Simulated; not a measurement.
# Electronic density of states of NbSi₂

NbSi₂, hexagonal, space group P6₂22 (No. 180), a = 4.819 Å and c = 6.592 Å. Calculated with the RPBE functional (a plane-wave cutoff of 420 eV and 12 × 12 × 6 k-points); the density of states was taken on 12 × 12 × 8 k-points. Zero is the Fermi level. Much of the empty weight without a curve is what the projection leaves unassigned; the run counts them as Nb 5p, though other empty shells have a part in them.

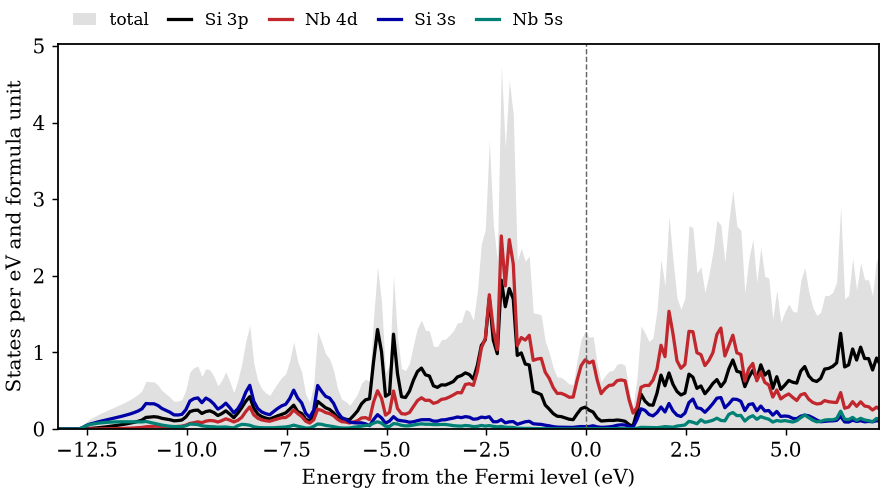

At the Fermi level lie 1.3 states per eV and formula unit, mostly Nb 4d (72 %) with Si 3p (21 %). The Fermi level lies at a peak of the curve, which within 1.5 eV falls to 0.58 below and 0.29 above. The tallest filled peak in the plot stands near −2.1 eV and is a mix of Nb 4d (51 %) and Si 3p (42 %). From the Fermi level filled states run without a break down to −12.6 eV; the lowest 1 eV of this range is a mix of Si 3s (50 %), Nb 5s (36 %) and Si 3p (12 %).

Cost of the run (SCF, bands and DOS, RPBE, NbSi2, 9 atoms, k-mesh 12×12×6, cutoff 420 eV, dense mesh 12×12×8): 88 s of wall time on 2 threads of Arm Neoverse V2, shared host.
